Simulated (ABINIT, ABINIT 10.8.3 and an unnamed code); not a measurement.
## Do two plane-wave codes agree on GaS (P6_3/mmc)?

Wanted: a cross-check of GW on GaS (P6_3/mmc) between programs and kinds of potentials.

Program: ABINIT 10.8.3 and the unnamed code. Level of theory: PBE and many-body steps on it, plane waves. Results are calculated unless marked as measured.

## Step 1: Starting point

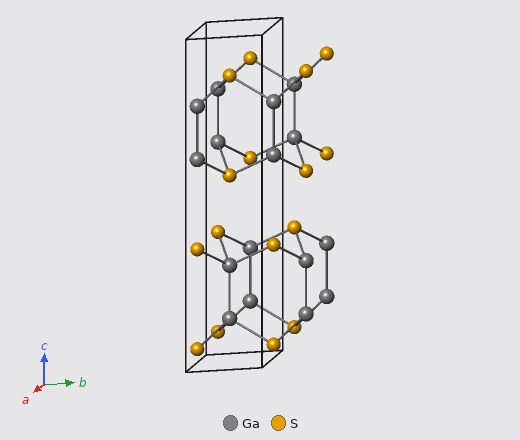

Start, viewed slightly off an axis; gallium grey, sulfur orange. 2×2×1 cells are drawn.

The cell and positions come from the Crystallography Open Database and are kept as given unless a step says otherwise.

## Step 2: Empty states on the mesh, 3×3×1 mesh, 422 bands

This step: ABINIT 10.8.3; DFT, PBE, plane waves, norm-conserving pseudopotentials.

The sums over transitions need many empty states on a uniform mesh; this step solves for them.

The input, run.abi:

```
acell 3*1.0 Angstrom
rprim 
  3.585000000019 -0.000000000004 0.000000000000
  -1.792500000006 3.104701072586 0.000000000000
  0.000000000000 0.000000000000 15.500000000000
ntypat 2
znucl 31 16
natom 8
typat 1 1 1 1 2 2 2 2
xred 
  0.333333333333 0.666666666667 0.170000000000
  0.666666666667 0.333333333333 0.670000000000
  0.333333333333 0.666666666667 0.330000000000
  0.666666666667 0.333333333333 0.830000000000
  0.333333333333 0.666666666667 0.600000000000
  0.666666666667 0.333333333333 0.100000000000
  0.333333333333 0.666666666667 0.900000000000
  0.666666666667 0.333333333333 0.400000000000
pp_dirpath "pseudos"
pseudos "Ga.upf, S.upf"
ecut 45
ngkpt 3 3 1
nshiftk 1
shiftk 0 0 0
kptopt 1
chksymbreak 0
iscf -2
irdden 1
istwfk *1
nband 422
nbdbuf 38
tolwfr 1e-09
nstep 60
prtvol 0
indata_prefix "in"
outdata_prefix "out"
tmpdata_prefix "tmp"
```

Launch:

```console
> OMP_NUM_THREADS=2 mpirun -n 3 abinit run.abi > log
```

Numbers of over 12 decimals in the logs are rounded to 6 here.

What it wrote:

```text
.Version 10.8.3 of ABINIT. v10.8.2 released Aug 2026.

 Symmetries : space group P6_3/m m c (#194); Bravais hP (primitive hexag.)
[... echo of the input left out ...]
== DATASET  1 ==================================================================
-   mpi_nproc: 3, omp_nthreads: 2 (-1 if OMP is not activated)

--- !DatasetInfo
iteration_state: {dtset: 1, }
dimensions: {natom: 8, nkpt: 3, mband: 422, nsppol: 1, nspinor: 1, nspden: 1, mpw: 16842, }
cutoff_energies: {ecut:  45.0, pawecutdg:  -1.0, }
[...]
3.28519    3.29170    3.32116    3.33800    3.33800    3.35007    3.35007    3.36910
   3.36910    3.37271    3.40890    3.41967    3.43610    3.44331    3.45932    3.45956
   3.46105    3.47237    3.47584    3.48937    3.49735    3.51707
 prteigrs : prtvol=0 or 1, do not print more k-points.

== END DATASET(S) ==============================================================
================================================================================

 -outvars: echo values of variables after computation  --------
            nband         422
             nkpt           3
          spgroup         194
 [... the other variables as echoed above ...]

 Calculation completed.
```

Numbers from this step:

* gap: 1.644 eV
* k of the valence top: 0, 0, 0
* k of the conduction bottom: 0, 0, 0
* least direct gap: 1.644 eV
* k points computed: 3
* lowest point of the top converged band, above the valence top: 81.1659 eV

On this mesh the gap is 1.644 eV.

The density comes from a self-consistent run that is not shown.

## Step 3: Screening, 3×3×1 mesh, 188 bands, screening to 141.5 eV

The RPA dielectric matrix is built and inverted for each q.

This step: RPA screening on PBE, plane waves, norm-conserving pseudopotentials.

run.abi: that of step 2 with these lines changed.

```diff
@@ -26,10 +26,11 @@
 chksymbreak 0
-iscf -2
-irdden 1
 istwfk *1
-nband 422
-nbdbuf 38
-tolwfr 1e-09
-nstep 60
-prtvol 0
+occopt 1
+irdwfk 1
+optdriver 3
+nband 188
+ecuteps 5.2
+inclvkb 2
+awtr 1
+symchi 1
 indata_prefix "in"
```

Launch:

```console
> OMP_NUM_THREADS=1 mpirun -n 8 abinit run.abi > log
```

What it wrote:

```text
.Version 10.8.3 of ABINIT. v10.8.2 released Aug 2026.

 Symmetries : space group P6_3/m m c (#194); Bravais hP (primitive hexag.)
[... echo of the input left out ...]
== DATASET  1 ==================================================================
-   mpi_nproc: 8, omp_nthreads: 1 (-1 if OMP is not activated)

--- !DatasetInfo
iteration_state: {dtset: 1, }
dimensions: {natom: 8, nkpt: 3, mband: 188, nsppol: 1, nspinor: 1, nspden: 1, mpw: 16842, }
cutoff_energies: {ecut:  45.0, pawecutdg:  -1.0, }
electrons: {nelect:   1.08000000E+02, charge:   0.00000000E+00, occopt:   1.00000000E+00, tsmear:   1.00000000E-02, }

 SCREENING: Calculation of the susceptibility and dielectric matrices

 Based on a program developped by R.W. Godby, V. Olevano, G. Onida, and L. Reining.
 Incorporated in ABINIT by V. Olevano, G.-M. Rignanese, and M. Torrent.
.Using double precision arithmetic ; gwpc =  8

[... cell and pseudopotentials left out ...]
--------------------------------------------------------------------------------

 ==== K-mesh for the wavefunctions ====
 Number of points in the irreducible wedge :     3
[... list of points left out ...]
 Together with 24 symmetry operations and time-reversal symmetry
 yields     9 points in the full Brillouin Zone.

 ==== Q-mesh for the screening function ====
 Number of points in the irreducible wedge :     3
[... list of points left out ...]
 Together with 24 symmetry operations and time-reversal symmetry
 yields     9 points in the full Brillouin Zone.

 setmesh: FFT mesh size selected  =    24x   24x  120
          total number of points  =        69120

 vcoul_init : cutoff-mode = AUXILIARY_FUNCTION
 q-points for optical limit:   1
     1)      0.000010    0.000020    0.000030

- screening: taking advantage of time-reversal symmetry
- Maximum band index for partially occupied states nbvw = 54
- Remaining bands to be divided among processors   nbcw = 134
- Number of bands treated by each node ~16

 Number of electrons calculated from density =  108.0000; Expected =  108.0000
 average of density, n =  0.092766
 r_s =    1.3704
 omega_plasma =   29.3798 [eV]

 calculating chi0 at frequencies [eV] :
  1    0.000000E+00    0.000000E+00
  2    0.000000E+00    2.937980E+01

--------------------------------------------------------------------------------
  q-point number  1        q = ( 0.000000, 0.000000, 0.000000) [r.l.u.]
--------------------------------------------------------------------------------
[... chi0 elements left out ...]
 For q-point:  0.000010 0.000020 0.000030
  dielectric constant =   9.6096
  dielectric constant without local fields =  11.0389

  Average fulfillment of the sum rule on Im[epsilon] for q-point    1 :     35.18  [%]
[... wings left out ...]
  q-point number  2        q = ( 0.333333, 0.000000, 0.000000) [r.l.u.]
--------------------------------------------------------------------------------
[... chi0 elements left out ...]
  Average fulfillment of the sum rule on Im[epsilon] for q-point    2 :     33.05  [%]

 [... 1 further q-points ...]
```

This step gave:

* ε∞ with local fields, on this mesh, along the program's q direction: 9.610
* the same without local fields: 11.04
* plasma frequency: 29.38 eV
* plane waves in the screening matrix: 691

Local fields lower ε∞ by 13 %. On a Γ-centred mesh this coarse the value itself is usually too large, while a short band sum pulls it down.

## Step 4: ABINIT, norm-conserving, Godby-Needs plasmon pole

The self-energy is evaluated for the states that the input lists, and the levels follow from it, in one-shot runs by the linearised quasiparticle equation.

This step: G0W0 on PBE, plane waves, norm-conserving pseudopotentials.

run.abi: that of step 3 with these lines changed.

```diff
@@ -29,8 +29,15 @@
 irdwfk 1
-optdriver 3
+optdriver 4
 nband 188
+gwcalctyp 0
+ecutsigx 45
+symsigma 1
+nkptgw 1
+kptgw 
+  0.0000000000 0.0000000000 0.0000000000
+bdgw 
+  52 56
 ecuteps 5.2
-inclvkb 2
-awtr 1
-symchi 1
+irdscr 1
+ppmodel 1
 indata_prefix "in"
```

What it wrote:

```text
.Version 10.8.3 of ABINIT. v10.8.2 released Aug 2026.

 Symmetries : space group P6_3/m m c (#194); Bravais hP (primitive hexag.)
[... echo of the input left out ...]
== DATASET  1 ==================================================================
-   mpi_nproc: 8, omp_nthreads: 1 (-1 if OMP is not activated)

--- !DatasetInfo
iteration_state: {dtset: 1, }
dimensions: {natom: 8, nkpt: 3, mband: 188, nsppol: 1, nspinor: 1, nspden: 1, mpw: 16842, }
cutoff_energies: {ecut:  45.0, pawecutdg:  -1.0, }
electrons: {nelect:   1.08000000E+02, charge:   0.00000000E+00, occopt:   1.00000000E+00, tsmear:   1.00000000E-02, }

 SIGMA: Calculation of the GW corrections

 Based on a program developped by R.W. Godby, V. Olevano, G. Onida, and L. Reining.
 Incorporated in ABINIT by V. Olevano, G.-M. Rignanese, and M. Torrent.
.Using double precision arithmetic ; gwpc =  8

[... cell and pseudopotentials left out ...]
--------------------------------------------------------------------------------

 ==== K-mesh for the wavefunctions ====
 Number of points in the irreducible wedge :     3
[... list of points left out ...]
 Together with 24 symmetry operations and time-reversal symmetry
 yields     9 points in the full Brillouin Zone.

 ==== Q-mesh for screening function ====
 Number of points in the irreducible wedge :     3
[... list of points left out ...]
 Together with 24 symmetry operations and time-reversal symmetry
 yields     9 points in the full Brillouin Zone.

 vcoul_init : cutoff-mode = AUXILIARY_FUNCTION
 q-points for optical limit:   1
     1)      0.000010    0.000020    0.000030
 setmesh: FFT mesh size selected  =    36x   36x  180
          total number of points  =       233280

 Number of electrons calculated from density =  108.0000; Expected =  108.0000
 average of density, n =  0.092766
 r_s =    1.3704
 omega_plasma =   29.3798 [eV]

 === KS Band Gaps ===
  >>>> For spin  1
   Minimum direct gap =   1.6435 [eV], located at k-point      :   0.0000  0.0000  0.0000
   Fundamental gap    =   1.6435 [eV], Top of valence bands at :   0.0000  0.0000  0.0000
                                       Bottom of conduction at :   0.0000  0.0000  0.0000
 SIGMA fundamental parameters:
 PLASMON POLE MODEL  1
 number of plane-waves for SigmaX                16751
 number of plane-waves for SigmaC and W            691
 number of plane-waves for wavefunctions         16751
 number of bands                                   188
 number of independent spin polarizations            1
 number of spinorial components                      1
 number of k-points in IBZ                           3
 number of q-points in IBZ                           3
 number of symmetry operations                      24
 number of k-points in BZ                            9
 number of q-points in BZ                            9
 number of frequencies for dSigma/dE                 9
 frequency step for dSigma/dE [eV]                0.25
 number of omega for Sigma on real axis              0
 max omega for Sigma on real axis  [eV]           0.00
 zcut for avoiding poles [eV]                     0.10

 EPSILON^-1 parameters (SCR file):
 dimension of the eps^-1 matrix on file            691
 dimension of the eps^-1 matrix used               691
 number of plane-waves for wavefunctions         16751
 number of bands                                   188
 number of q-points in IBZ                           3
 number of frequencies                               2
 number of real frequencies                          1
 number of imag frequencies                          1

 matrix elements of self-energy operator (all in [eV])

 Perturbative Calculation

--- !SelfEnergy_ee
iteration_state: {dtset: 1, }
kpoint     : [   0.000,    0.000,    0.000, ]
spin       : 1
KS_gap     :    1.644
QP_gap     :    2.766
Delta_QP_KS:    1.123
data: !SigmaeeData |
     Band     E0 <VxcDFT>   SigX SigC(E0)      Z dSigC/dE  Sig(E)    E-E0       E
       52   3.102 -14.314 -17.624   2.651   0.775  -0.290 -14.825  -0.511   2.592
       53   3.102 -14.314 -17.624   2.651   0.775  -0.290 -14.825  -0.511   2.592
       54   4.527 -13.446 -15.736   1.734   0.783  -0.278 -13.882  -0.436   4.091
       55   6.170 -12.608  -8.033  -3.712   0.797  -0.255 -11.920   0.687   6.857
       56   6.872 -12.992  -8.247  -3.785   0.792  -0.263 -12.232   0.760   7.632

== END DATASET(S) ==============================================================
================================================================================

 -outvars: echo values of variables after computation  --------
           etotal      0.0000000000E+00
            nband         188
             nkpt           3
          spgroup         194
 [... the other variables as echoed above ...]

 Calculation completed.
```

Numbers from this step:

| Quantity | Value |
| --- | --- |
| G0W0 gap on the points computed | 2.766 eV |
| starting gap on the mesh | 1.644 eV |
| k of the valence top | 0, 0, 0 |
| k of the conduction bottom | 0, 0, 0 |
| Z at the valence top | 0.783 |
| Z at the conduction bottom | 0.797 |
| least direct G0W0 gap on the computed points | 2.766 eV |

The gap on the mesh goes from 1.64 eV to 2.77 eV, a correction of +1.12 eV.

## Step 5: unnamed code, norm-conserving, Godby-Needs plasmon pole

This step: unnamed code; G0W0 on PBE, plane waves, norm-conserving pseudopotentials.

G0W0 replaces the xc potential by the self-energy, built once from these orbitals. Only a window of levels is corrected, while the sums run over the empty bands that the input names.

The input, input.yaml:

```yaml
crystal:
  lattice:
    - [3.585, 0.0, 0.0]
    - [-1.7925, 3.1047010726, 0.0]
    - [0.0, 0.0, 15.5]
  atoms:
    - { symbol: Ga, position: [0.3333333333, 0.6666666667, 0.17] }
    - { symbol: Ga, position: [0.6666666667, 0.3333333333, 0.67] }
    - { symbol: Ga, position: [0.3333333333, 0.6666666667, 0.33] }
    - { symbol: Ga, position: [0.6666666667, 0.3333333333, 0.83] }
    - { symbol: S, position: [0.3333333333, 0.6666666667, 0.6] }
    - { symbol: S, position: [0.6666666667, 0.3333333333, 0.1] }
    - { symbol: S, position: [0.3333333333, 0.6666666667, 0.9] }
    - { symbol: S, position: [0.6666666667, 0.3333333333, 0.4] }
kpoints:
  mp_grid: { grid: [3, 3, 1] }
hamiltonian:
  xc: pbe
  pseudopotentials: { kind: nc, accuracy: stringent }
scf:
  occupations: { method: fixed }
gw:
  n_empty_bands: 134
  ecut_chi: 141.5
  qp_bands: [v2, c2]
  qp_kpoints: [[0.0, 0.0, 0.0]]
  screening: { model: godby_needs }
  pair_densities: pseudo
  plasmon_pole_fit_frequency: 29.3798
basis:
  ecutwfc: 1224.51
```

Launch:

```console
> dft run input.yaml --threads 8 --pin off --max-ram 14745MiB --backend cpu --events-out ev --progress --plain --runs-dir out
```

What it wrote:

```text
Warning: basis.ecutwfc = 1224.51 eV is below the records' recommended 1551.049016 eV, and the density's cutoff is lower with it unless basis.ecutrho_ratio is high enough to keep the records' density cutoff: compare with a run at a higher cutoff
Engine: dft, x86_64-unknown-linux-gnu
Pseudopotentials: kind: nc
Pseudopotential: Ga, nc, valence charge 21, recommended cutoff 1551.049016 eV (normal), Ga.nc.paw (PseudoDojo's, or run here from an input of PseudoDojo's; its table is named by hamiltonian.pseudopotentials.accuracy)
Pseudopotential: S, nc, valence charge 6, recommended cutoff 770 eV (normal), S.nc.paw (PseudoDojo's, or run here from an input of PseudoDojo's; its table is named by hamiltonian.pseudopotentials.accuracy)
Functional definition: PBE
  parameter kappa = 0.804
  parameter beta = 0.066725
  exchange = pbe_x(kappa = kappa, mu = beta*pi^2/3)
  correlation = pbe_c(beta = beta)
Crystal: 8 atoms, lattice volume = 172.520 Å³
Basis set: ecut = 1224.51 eV, 16751 PW (Γ)
Bands: 65, of which v1, the nominal top of the filled ones, is band 54 counted from 1 (53 counted from 0)
Symmetry: 24 space group operations
Space group: P63/mmc (ITA 194), of the structure as read, at distance tolerance 5.6e-5 Å
k-points: 3 of 9
Non-local potential: Ga, projectors of the file, l = 0: 2, l = 1: 2, l = 2: 2
Non-local potential: S, projectors of the file, l = 0: 2, l = 1: 2, l = 2: 2
Initial density: superposition of atomic densities (chi_scale 0.1, normalization cell, long waves kept (reshape's long-wave potential 0.65 eV rms))
Initial wavefunctions: pseudopotential atomic-orbital guess
Functional: x = pbe(κ = 0.804, μ = 0.219515), c = pbe(β = 0.066725)
SCF iter   1: F=—  HF=-28232.004997 eV  |F-HF|=—  |Δ(HF+E_count)|=         —  Δρ=5.10e-2  dr2=1.21e1  ethr=3.10e-3  ⟨swp⟩=5.0  Hψ=632  notcnv=0  defer=25
preconditioner: auto → Resta (q_TF=auto, 2.523 Å⁻¹)  ε∞=3.6  [insulator: Δε(μ)=1.403 eV  Ē_g=15.351 eV  n_scr=54 (ndim 8)  ℏωp=24.6 eV  f_vac=0.038  ε∞_Penn≈3.6]
SCF iter   2: F=—  HF=-28229.731370 eV  |F-HF|=—  |Δ(HF+E_count)|=    2.27e0  Δρ=2.37e-2  dr2=1.00e0  ethr=3.10e-3  ⟨swp⟩=3.7  Hψ=347  notcnv=0  defer=25
SCF iter   3: F=—  HF=-28229.547379 eV  |F-HF|=—  |Δ(HF+E_count)|=   1.84e-1  Δρ=9.71e-3  dr2=1.74e-1  ethr=9.27e-4  ⟨swp⟩=2.0  Hψ=246  notcnv=0  defer=27
SCF iter   4: F=—  HF=-28229.539745 eV  |F-HF|=—  |Δ(HF+E_count)|=   7.63e-3  Δρ=1.65e-3  dr2=6.12e-3  ethr=1.62e-4  ⟨swp⟩=2.3  Hψ=225  notcnv=0  defer=27
SCF iter   5: F=—  HF=-28229.546162 eV  |F-HF|=—  |Δ(HF+E_count)|=   6.42e-3  Δρ=7.62e-4  dr2=6.18e-4  ethr=5.66e-6  ⟨swp⟩=2.3  Hψ=308  notcnv=0  defer=27
SCF iter   6: F=—  HF=-28229.546942 eV  |F-HF|=—  |Δ(HF+E_count)|=   7.80e-4  Δρ=4.59e-4  dr2=1.27e-4  ethr=5.72e-7  ⟨swp⟩=2.3  Hψ=341  notcnv=0  defer=27
SCF iter   7: F=—  HF=-28229.546977 eV  |F-HF|=—  |Δ(HF+E_count)|=   3.51e-5  Δρ=7.74e-5  dr2=8.54e-6  ethr=1.17e-7  ⟨swp⟩=2.0  Hψ=342  notcnv=0  defer=24
SCF iter   8: F=—  HF=-28229.546991 eV  |F-HF|=—  |Δ(HF+E_count)|=   1.38e-5  Δρ=3.77e-5  dr2=1.86e-6  ethr=7.91e-9  ⟨swp⟩=2.0  Hψ=310  notcnv=0  defer=22
SCF iter   9: F=—  HF=-28229.546991 eV  |F-HF|=—  |Δ(HF+E_count)|=   3.77e-7  Δρ=1.09e-5  dr2=1.53e-7  ethr=1.72e-9  ⟨swp⟩=2.0  Hψ=291  notcnv=0  defer=22
SCF iter  10: F=-28229.546991 eV  HF=-28229.546991 eV  |F-HF|=2.76e-9  |Δ(HF+E_count)|=   1.09e-7  Δρ=1.88e-6  dr2=2.61e-9  ethr=9.26e-11  ⟨swp⟩=14.3  Hψ=969  notcnv=0
SCF 1 converged in 10 iterations: F = -28229.546991 eV  dr2 = 2.61e-9
NSCF: frozen V_eff on 3 k-points
G₀W₀ screening: q 1/3
[... further progress lines ...]
NSCF: frozen V_eff on 1 k-points
NSCF: frozen V_eff on 1 k-points
[...]
SCF converged after 10 iterations
Free energy (F): -28229.546991 eV
Harris-Foulkes:  -28229.546991 eV  (|F-HF|=2.76e-9)
Internal energy: -28229.546991 eV  (E = F + TS)
E sigma→0 (E₀):  -28229.546991 eV
Fermi energy:    7.468270 eV
--- Per-component energies (eV) ---
  E_band       = -3415.067497
  E_kinetic    = 13522.869539
  E_local      = -35763.859653  (includes V_loc(G=0)·N_el)
  E_nonlocal   = -6282.901927
  E_hartree    = 14293.601398
  E_xc         = -3156.408152
  E_vxc        = -3478.375401  (∫ρ·V_xc dr)
  E_ewald      = -10842.848195
  E_smearing   = -0.000000  (= −TS)
  E_closure    = -0.000000  (closes the sum)
  Σ components = -28229.546991   (vs F -28229.546991, Δ=0.00e0)
--- Band table (eV) ---
  k-point 0: bands = [... 50 lower, 6.0080, 6.0641, 6.0641, 7.4683, 9.0946, 9.7954, 10.2856, 10.4951, ... 7 higher]
  k-point 1: bands = [... 50 lower, 5.1120, 5.1463, 6.2608, 6.3546, 9.2681, 9.7175, 9.8103, 10.1132, ... 7 higher]
  k-point 2: bands = [... 50 lower, 5.1038, 5.1038, 5.4917, 5.4917, 9.2205, 9.7495, 10.6165, 10.6165, ... 7 higher]
--- G₀W₀: ω_p = 29.3798 eV, 9 q-points, 134 empty bands' worth ---
  eigenvalues of the whole cell's RPA ε∞ on this k-mesh (on a slab, of 1 + 4πα/V) = 7.5154, 9.8999, 9.8999; static W/v taken at q = 0 is 0.103864
  GN-PPA: 1121110/3932617 pairs with Re ω̃² < 0 across q-mesh
    ik  band        ε_KS         Σx   Σc(E_QP)       V_xc       Z   E_QP_lin       E_QP  E_QP is
     0    53      6.0641   -17.4984     2.7376   -14.2943  0.7759     5.5963     5.5977  root
     0    54      7.4683   -15.6241     1.7957   -13.4364  0.7831     7.0755     7.0762  root
     0    55      9.0946    -8.0526    -3.8562   -12.6241  0.7979     9.8131     9.8099  root
     0    56      9.7954    -8.2591    -3.9550   -13.0000  0.7924    10.5855    10.5812  root
```

Wall time 6.6 s (8 threads); peak memory 1.5 GiB.

Reading the cycles: dr2 is the Hartree energy of the density residual (eV), the measure of convergence; HF is the Harris–Foulkes estimate of the energy, which meets the free energy F at convergence.

This step gave:

```
G0W0 gap on the points computed : 2.734 eV
starting gap on the mesh        : 1.626 eV
Z at the valence top            : 0.7831
Z at the conduction bottom      : 0.7979
k of the valence top            : 0, 0, 0
k of the conduction bottom      : 0, 0, 0
gap by the linearised equation  : 2.738 eV
```

Against G0W0 in ABINIT (3×3×1 mesh, 188 bands, screening to 141.5 eV, Godby-Needs plasmon pole), the gap moves by −0.032 eV.

(Continued in part 2 of 2.)

[Paths, hosts, dates, memory and timing lines, banners, echoed tables and standing remarks are left out of the program output.]

[Logs are printed without paths, hosts, clocks, repeated set-up lines and the standing remarks that a program may print on its own settings, such as how far it seeks lower states.]

[Runs of the session that timed out or met a known fault of the program may be left out.]

[Hosts, paths, dates, database ids (printed as entryN), source tags and the programs' standing remarks are cut or masked in the printed files.]

[G0W0 gaps are taken among the corrected bands and points alone; a level outside them can change the order at an edge.]

[Where the unnamed code stands beside ABINIT at settings called matched, ABINIT's density can come from a denser mesh and the files from another edition; pairs whose starting gaps differed by over 0.03 eV were left out, so agreement reads better than it is.]
